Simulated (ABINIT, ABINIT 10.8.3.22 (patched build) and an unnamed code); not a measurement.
## Excitons of AlN (F-43m): kernels and approximations

Aim: the absorption spectrum of AlN (F-43m) with electron-hole interaction, and what each part of the kernel does.

Method: PBE and many-body steps on it, plane waves, in ABINIT 10.8.3.22 (patched build) and the unnamed code.

## Step 1: Set-up

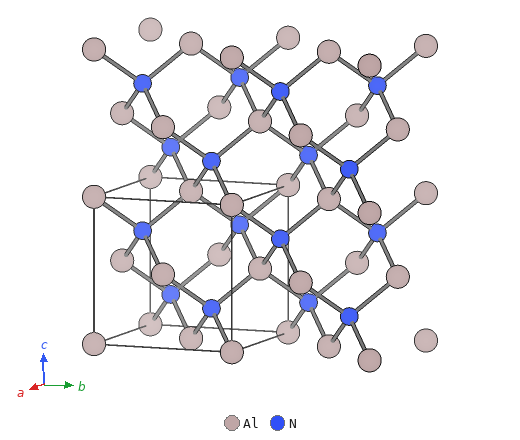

The cell as given, slightly off an axis (aluminium light grey, nitrogen blue). 1×2×2 cells are drawn. This picture shows the conventional cell, with its axes. Bonds to atoms that aren't drawn are left out. Some periodic images of atoms are drawn too.

The cell and positions are those that the Materials Project relaxed with its own functionals (PBE, PBE+U or r2SCAN), kept fixed. This is not the form that AlN usually takes at ambient conditions.

## Step 2: Empty states on the mesh, 6×6×6 mesh, 26 bands

This step: ABINIT 10.8.3.22 (patched build); DFT, PBE, plane waves, norm-conserving pseudopotentials.

The sums over transitions need many empty states on a uniform mesh; this step solves for them.

run.abi

```
acell 3*1.0 Angstrom
rprim 
  -0.000000000000 2.183993559600 2.183993559600
  2.183993559600 -0.000000000000 2.183993559600
  2.183993559600 2.183993559600 -0.000000000000
ntypat 2
znucl 13 7
natom 2
typat 1 2
xred 
  0.000000000000 0.000000000000 0.000000000000
  0.750000000000 0.750000000000 0.750000000000
pp_dirpath "pseudos"
pseudos "Al.upf, N.upf"
ecut 36
ngkpt 6 6 6
nshiftk 1
shiftk 0 0 0
kptopt 1
chksymbreak 0
iscf -2
irdden 1
istwfk *1
nband 26
nbdbuf 4
tolwfr 1e-09
nstep 60
prtvol 0
indata_prefix "in"
outdata_prefix "out"
tmpdata_prefix "tmp"
```

The run is started by

```sh
abinit run.abi > log
```

Numbers of over 12 decimals in the logs are rounded to 6 here.

What it wrote:

```text
.Version 10.8.3.22 of ABINIT. v10.8.2 released Aug 2026.

 Symmetries : space group F-4 3 m (#216); Bravais cF (face-center cubic)
[... echo of the input left out ...]
== DATASET  1 ==================================================================
-   mpi_nproc: 1, omp_nthreads: -1 (-1 if OMP is not activated)

--- !DatasetInfo
iteration_state: {dtset: 1, }
dimensions: {natom: 2, nkpt: 16, mband: 26, nsppol: 1, nspinor: 1, nspden: 1, mpw: 1464, }
cutoff_energies: {ecut:  36.0, pawecutdg:  -1.0, }
[...]
0.84170    0.84170    0.89101    0.89101    0.89101    0.96680    1.14704    1.45884
   1.45884    1.45884    1.83537    1.83537    1.83537    1.89660    1.89660    2.04268
   2.04268    2.04268
 prteigrs : prtvol=0 or 1, do not print more k-points.

== END DATASET(S) ==============================================================
================================================================================

 -outvars: echo values of variables after computation  --------
            nband          26
             nkpt          16
          spgroup         216
 [... the other variables as echoed above ...]

 Calculation completed.
```

The job ended after 8.6 s (1 MPI rank of Arm Neoverse V1, shared host; peak memory 0.06 GiB).

This step gave:

```
gap                                                           : 3.325 eV
k of the valence top                                          : 0, 0, 0
k of the conduction bottom                                    : 0.5, 0.5, 0
least direct gap                                              : 4.192 eV
k points computed                                             : 16
lowest point of the top converged band, above the valence top : 41.49 eV
```

On this mesh the gap is 3.325 eV.

The density comes from a self-consistent run that is not shown.

## Step 3: Screening, 6×6×6 mesh, 22 bands, screening to 119.7 eV

The RPA dielectric matrix is built and inverted for each q.

This step: RPA screening on PBE, plane waves, norm-conserving pseudopotentials.

Edit run.abi of step 2 so:

```diff
@@ -20,10 +20,11 @@
 chksymbreak 0
-iscf -2
-irdden 1
 istwfk *1
-nband 26
-nbdbuf 4
-tolwfr 1e-09
-nstep 60
-prtvol 0
+occopt 1
+irdwfk 1
+optdriver 3
+nband 22
+ecuteps 4.4
+inclvkb 2
+awtr 1
+symchi 1
 indata_prefix "in"
```

The run is started by

```sh
abinit run.abi > log
```

What it wrote:

```text
.Version 10.8.3.22 of ABINIT. v10.8.2 released Aug 2026.

 Symmetries : space group F-4 3 m (#216); Bravais cF (face-center cubic)
[... echo of the input left out ...]
== DATASET  1 ==================================================================
-   mpi_nproc: 1, omp_nthreads: -1 (-1 if OMP is not activated)

--- !DatasetInfo
iteration_state: {dtset: 1, }
dimensions: {natom: 2, nkpt: 16, mband: 22, nsppol: 1, nspinor: 1, nspden: 1, mpw: 1464, }
cutoff_energies: {ecut:  36.0, pawecutdg:  -1.0, }
[...]
--------------------------------------------------------------------------------
[... chi0 elements left out ...]
 For q-point:  0.000010 0.000020 0.000030
  dielectric constant =   4.3695
  dielectric constant without local fields =   4.7853

  Average fulfillment of the sum rule on Im[epsilon] for q-point    1 :     42.67  [%]
[... wings left out ...]
  q-point number  2        q = ( 0.166667, 0.000000, 0.000000) [r.l.u.]
--------------------------------------------------------------------------------
[... chi0 elements left out ...]
  Average fulfillment of the sum rule on Im[epsilon] for q-point    2 :     77.31  [%]

 [... 14 further q-points ...]
```

The job ended after 19 s (1 MPI rank; peak memory 0.15 GiB).

This step gave:

```yaml
eps_infinity_with_local_fields_on_this_mesh_along_the_program_s_q_direction: 4.370
the_same_without_local_fields: 4.785
plasma_frequency: 23.01 eV
plane_waves_in_the_screening_matrix: 59
```

Local fields lower ε∞ by 9 %.

## Step 4: Self-energy, 6×6×6 mesh, 22 bands, screening to 119.7 eV

The self-energy is evaluated for the states that the input lists, and the levels follow from it, in one-shot runs by the linearised quasiparticle equation.

This step: G0W0 on PBE, plane waves, norm-conserving pseudopotentials.

Edit run.abi of step 3 so:

```diff
@@ -23,8 +23,17 @@
 irdwfk 1
-optdriver 3
+optdriver 4
 nband 22
+gwcalctyp 0
+ecutsigx 36
+symsigma 1
+nkptgw 2
+kptgw 
+  0.0000000000 0.0000000000 0.0000000000
+  0.5000000000 0.5000000000 0.0000000000
+bdgw 
+  2 8
+  3 6
 ecuteps 4.4
-inclvkb 2
-awtr 1
-symchi 1
+irdscr 1
+ppmodel 1
 indata_prefix "in"
```

The run is started by

```sh
abinit run.abi > log
```

What it wrote:

```text
.Version 10.8.3.22 of ABINIT. v10.8.2 released Aug 2026.

 Symmetries : space group F-4 3 m (#216); Bravais cF (face-center cubic)
[... echo of the input left out ...]
== DATASET  1 ==================================================================
-   mpi_nproc: 1, omp_nthreads: -1 (-1 if OMP is not activated)

--- !DatasetInfo
iteration_state: {dtset: 1, }
dimensions: {natom: 2, nkpt: 16, mband: 22, nsppol: 1, nspinor: 1, nspden: 1, mpw: 1464, }
cutoff_energies: {ecut:  36.0, pawecutdg:  -1.0, }
[...]
Band     E0 <VxcDFT>   SigX SigC(E0)      Z dSigC/dE  Sig(E)    E-E0       E
[...]
5   8.483  -9.206  -5.016  -3.405   0.838  -0.193  -8.548   0.657   9.141
        6  13.810  -9.461  -4.383  -3.896   0.841  -0.189  -8.467   0.994  14.804

== END DATASET(S) ==============================================================
================================================================================

 -outvars: echo values of variables after computation  --------
           etotal      0.0000000000E+00
            nband          22
             nkpt          16
          spgroup         216
 [... the other variables as echoed above ...]

 Calculation completed.
```

Run time: 3.8 s. Hardware: 1 MPI rank; peak memory 0.15 GiB.

This step gave:

```
G0W0 gap on the points computed              : 4.274 eV
starting gap on the mesh                     : 3.325 eV
k of the valence top                         : 0, 0, 0
k of the conduction bottom                   : 0.5, 0.5, 0
least direct G0W0 gap on the computed points : 5.424 eV
```

The gap on the mesh goes from 3.32 eV to 4.27 eV, a correction of +0.95 eV.

The gap opens by 0.949 eV; the next steps shift the empty bands rigidly by 0.949 eV. The least direct G0W0 gap is 5.424 eV, so this shift leaves the direct transitions −0.28 eV off.

## Step 5: Excitons

Optical absorption needs the electron-hole interaction, solved here in a basis of vertical transitions on the mesh.

This step: Bethe-Salpeter equation on PBE with a scissors shift, plane waves, norm-conserving pseudopotentials.

Edit run.abi of step 4 so:

```diff
@@ -23,17 +23,17 @@
 irdwfk 1
-optdriver 4
-nband 22
-gwcalctyp 0
-ecutsigx 36
-symsigma 1
-nkptgw 2
-kptgw 
-  0.0000000000 0.0000000000 0.0000000000
-  0.5000000000 0.5000000000 0.0000000000
-bdgw 
-  2 8
-  3 6
-ecuteps 4.4
+optdriver 99
+bs_calctype 1
+mbpt_sciss 0.949 eV
+bs_loband 2
+nband 6
+bs_exchange_term 1
+bs_coulomb_term 11
+bs_coupling 0
+bs_algorithm 1
+bs_freq_mesh 0 11 0.1 eV
+zcut 0.15 eV
+ecuteps 4
+ecutwfn 18
+inclvkb 2
 irdscr 1
-ppmodel 1
 indata_prefix "in"
```

The run is started by

```sh
abinit run.abi > log
```

What it wrote:

```text
.Version 10.8.3.22 of ABINIT. v10.8.2 released Aug 2026.

 Symmetries : space group F-4 3 m (#216); Bravais cF (face-center cubic)
[... echo of the input left out ...]
== DATASET  1 ==================================================================
-   mpi_nproc: 1, omp_nthreads: -1 (-1 if OMP is not activated)

--- !DatasetInfo
iteration_state: {dtset: 1, }
dimensions: {natom: 2, nkpt: 16, mband: 6, nsppol: 1, nspinor: 1, nspden: 1, mpw: 531, }
cutoff_energies: {ecut:  18.0, pawecutdg:  -1.0, }
electrons: {nelect:   8.00000000E+00, charge:   0.00000000E+00, occopt:   1.00000000E+00, tsmear:   1.00000000E-02, }

 Exciton: Calculation of dielectric properties by solving the Bethe-Salpeter equation
 in frequency domain and reciprocal space on a transitions basis set.
 Based on a program developed by L. Reining, V. Olevano, F. Sottile,
 S. Albrecht, and G. Onida. Incorporated in ABINIT by M. Giantomassi.

.Using double precision arithmetic ; gwpc =  8

[... cell and pseudopotentials left out ...]
--------------------------------------------------------------------------------

 ==== K-mesh for the wavefunctions ====
 Number of points in the irreducible wedge :    16
[... list of points left out ...]
 Together with 24 symmetry operations and time-reversal symmetry
 yields   216 points in the full Brillouin Zone.

 ==== Q-mesh for the screening function ====
 Number of points in the irreducible wedge :    16
[... list of points left out ...]
 Together with 24 symmetry operations and time-reversal symmetry
 yields   216 points in the full Brillouin Zone.

 vcoul_init : cutoff-mode = AUXILIARY_FUNCTION
 q-points for optical limit:   1
     1)      0.000010    0.000020    0.000030
 setmesh: FFT mesh size selected  =    15x   15x   15
          total number of points  =         3375

 ==== Fundamental parameters for the solution of the Bethe-Salpeter equation: ====
 Algorithm: Direct diagonalization.
 Dimension of the v, W matrices,  npweps  = 59
 Cutoff for the wavefunctions,    npwwfn  = 531
 Number of k-points in the IBZ,   nkibz   = 16
 Highest empty band included,     nband   = 6
 === Spin UP ===
 Number of resonant transitions          1296
 Lowest occupied state                   2
 Highest occupied state                  4
 Lowest unoccupied state                 5
 Highest unoccupied state                6
 Minimum frequency [eV]           Emin    =   0.00
 Maximum frequency [eV]           Emax    =  11.00
 Frequency step [eV]              dE      =   0.10
 Lorentzian broadening [eV]       eta     =   0.15
 RPA L0 with KS energies and KS wavefunctions
 Scissors operator energy [eV] =          0.95
 Local fields effects (v term) included
 Excitonic effects (W term) included
 Full W_GG' included
 W is read from an external SCR file
 Resonant-only calculation (Hermitian case)

 Calculating epsilon_Macro(q-->0,w), along the following directions:
 q = (  0.758472  0.000000  0.000000) [r.l.u.]
 q = (  0.000000  0.758472  0.000000) [r.l.u.]
 q = (  0.000000  0.000000  0.758472) [r.l.u.]
 q = (  0.000000  0.656856  0.656856) [r.l.u.]
 q = (  0.656856  0.000000  0.656856) [r.l.u.]
 q = (  0.656856  0.656856  0.000000) [r.l.u.]
 Number of electrons calculated from density =    7.9955; Expected =    8.0000
 average of density, n =  0.056868
 r_s =    1.6132
 omega_plasma =   23.0032 [eV]

. Writing resonant excitonic Hamiltonian on file out_BSR; file size=   0.01 [Gb].
 Direct diagonalization of the resonant excitonic Hamiltonian, Matrix size= 1296
. Using LAPACK sequential version.
 Excitonic eigenvalues in eV up to n=   32
   4.56113   4.56230   4.56304   5.46296   5.46629   5.46658   5.47036   5.48259
   5.48426   5.97334   5.97431   5.97575   6.09288   6.09366   6.09412   6.09890
   6.09906   6.15661   6.15711   6.15762   6.16123   6.16159   6.16221   6.16456
   6.16468   6.42135   6.43762   6.43808   6.45034   6.45561   6.46625   6.52758

 First excitonic eigenvalue=    4.56 [eV]
 Last  excitonic eigenvalue=   16.21 [eV]

 GW  direct gap       5.14  0.00 [eV]
 EXC direct gap       4.56  0.00 [eV]
 EXC binding energy   0.58  0.00 [eV]

 Excitonic eigenvalues up to the GW energy gap [eV]
  1 (  4.56  0.00)
  2 (  4.56  0.00)
  3 (  4.56  0.00)

 Macroscopic dielectric function:
 omega [eV] <KS_RPA_nlf>  <GW_RPA_nlf>  <BSE>
   0.0000   4.0563   0.0000   3.7171   0.0000   4.1605   0.0000
   0.1000   4.0569   0.0017   3.7175   0.0012   4.1611   0.0019
   0.2000   4.0586   0.0035   3.7187   0.0023   4.1630   0.0038
   0.3000   4.0615   0.0052   3.7206   0.0035   4.1662   0.0058
   0.4000   4.0656   0.0070   3.7233   0.0047   4.1707   0.0077
   0.5000   4.0708   0.0088   3.7268   0.0059   4.1765   0.0097
   0.6000   4.0773   0.0106   3.7312   0.0071   4.1837   0.0117
   0.7000   4.0850   0.0125   3.7363   0.0083   4.1921   0.0138
   0.8000   4.0939   0.0144   3.7422   0.0095   4.2020   0.0159
   0.9000   4.1041   0.0163   3.7490   0.0108   4.2132   0.0180

 Writing KS-RPA macroscopic dielectric function without local fields to file: out_RPA_NLF_MDF
 Writing GW-RPA macroscopic dielectric function without local fields to file: out_GW_NLF_MDF
 Writing EXC Macroscopic dielectric function to file: out_EXC_MDF

== END DATASET(S) ==============================================================
================================================================================

 -outvars: echo values of variables after computation  --------
           etotal      0.0000000000E+00
            nband           6
             nkpt          16
          spgroup         216
 [... the other variables as echoed above ...]

 Calculation completed.
```

Elapsed: 41 s, on 1 MPI rank; peak memory 0.09 GiB.

Numbers from this step:

* direct gap of the transition levels: 5.141 eV
* transitions in the window: 1296
* first strong exciton (over a fiftieth of the strongest listed): 4.561 eV
* lowest state: 4.561 eV
* binding of the lowest state below the direct gap: 0.5801 eV
* Coulomb term of one mesh cell: 0.5669 eV

The binding is 1.0 times the screened Coulomb term of one mesh cell (0.57 eV), so it is not shown settled.

The lowest state lies at 4.561 eV, 0.580 eV under the direct gap.

Lines within 3 meV are set at the lowest of them, and the highest group, which the list may cut short, is left out; lines within 3 meV are set at the lowest of them, and the highest group, which the list may cut short, is left out. Lines of the exciton spectrum (strongest = 100):

```
position (eV)  lines merged  oscillator strength, relative
        4.561             3                             30
        5.463             1                            0.3
        5.466             2                             13
        5.470             1                             14
        5.483             2                            9.0
        5.973             3                            100
```

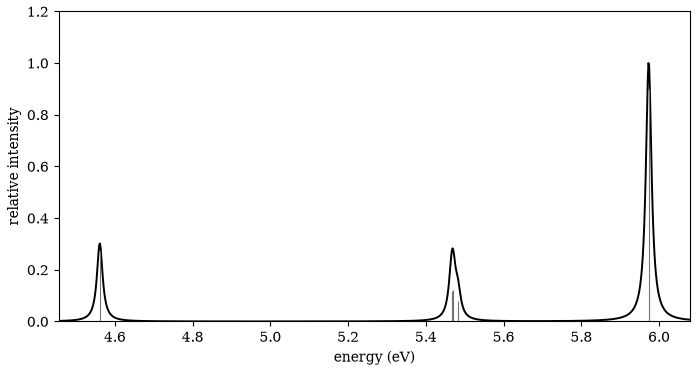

The exciton spectrum, broadened with Lorentzians of width 0.018 eV; bars mark the lines.

The ε₂ has structure finer than the step of the table below, so its rows give means over 0.5 eV, whole bins alone (the curve runs from 0 to 10.9 eV). Peaks (eV: height): BSE 4.60: 3.09, 6.00: 10.9, 6.50: 11.1, 7.60: 9.61, 8.40: 6.26, 9.70: 7.54; no electron-hole interaction 7.10: 9.58, 8.40: 10.2, 9.00: 9.45, 10.30: 7.96; Kohn-Sham, no shift 6.20: 10.4, 7.50: 10.0, 8.00: 9.08, 9.40: 7.96, 10.80: 5.85.

Mean over the three Cartesian directions of q; broadening 0.15 eV; transition window only. Limits: finite bands, cutoff and mesh; exciton not shown settled in the k mesh. Table of ε₂ by photon energy; means over each step:

```
photon energy (eV)      BSE  no electron-hole interaction  Kohn-Sham, no shift
               0.5  0.00977                       0.00590              0.00883
               1.0   0.0203                        0.0121               0.0184
               1.5   0.0327                        0.0190               0.0295
               2.0   0.0484                        0.0272               0.0438
               2.5   0.0704                        0.0374               0.0641
               3.0    0.105                        0.0511               0.0984
               3.5    0.174                        0.0716                0.187
               4.0    0.419                         0.108                0.882
               4.5     2.04                         0.210                0.805
               5.0     1.31                         0.989                 1.62
               5.5     3.78                         0.749                 2.60
               6.0     7.78                          1.72                 6.31
               6.5     8.31                          2.91                 4.71
               7.0     3.48                          6.70                 4.94
               7.5     8.10                          4.09                 8.67
               8.0     5.20                          5.56                 7.57
               8.5     4.84                          8.49                 3.49
               9.0     2.62                          7.38                 3.54
               9.5     4.40                          3.36                 5.75
              10.0     4.21                          3.82                 3.01
              10.5     2.74                          5.49                 3.27
```

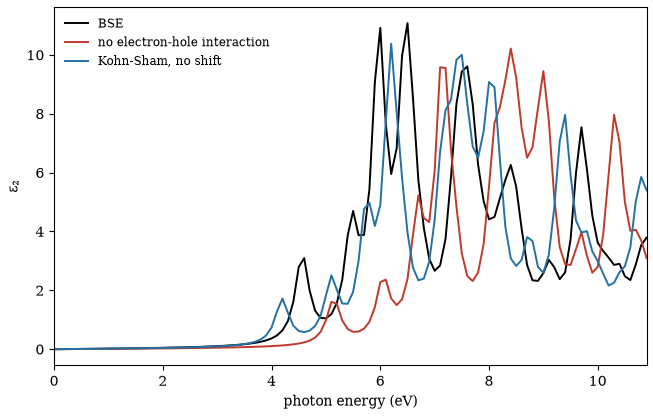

ε₂ against photon energy.

(Part 1 of 3 ends here.)

[Paths, hosts, dates, memory and timing lines, banners, echoed tables and standing remarks are left out of the program output.]

[Logs are printed without paths, hosts, clocks, repeated set-up lines and the standing remarks that a program may print on its own settings, such as how far it seeks lower states.]

[Runs of the session that timed out or met a known fault of the program may be left out.]

[Hosts, paths, dates, database ids (printed as entryN), source tags and the programs' standing remarks are cut or masked in the printed files.]

[G0W0 gaps are taken among the corrected bands and points alone; a level outside them can change the order at an edge.]

[Where the unnamed code stands beside ABINIT at settings called matched, ABINIT's density can come from a denser mesh and the files from another edition; pairs whose starting gaps differed by over 0.03 eV were left out, so agreement reads better than it is.]
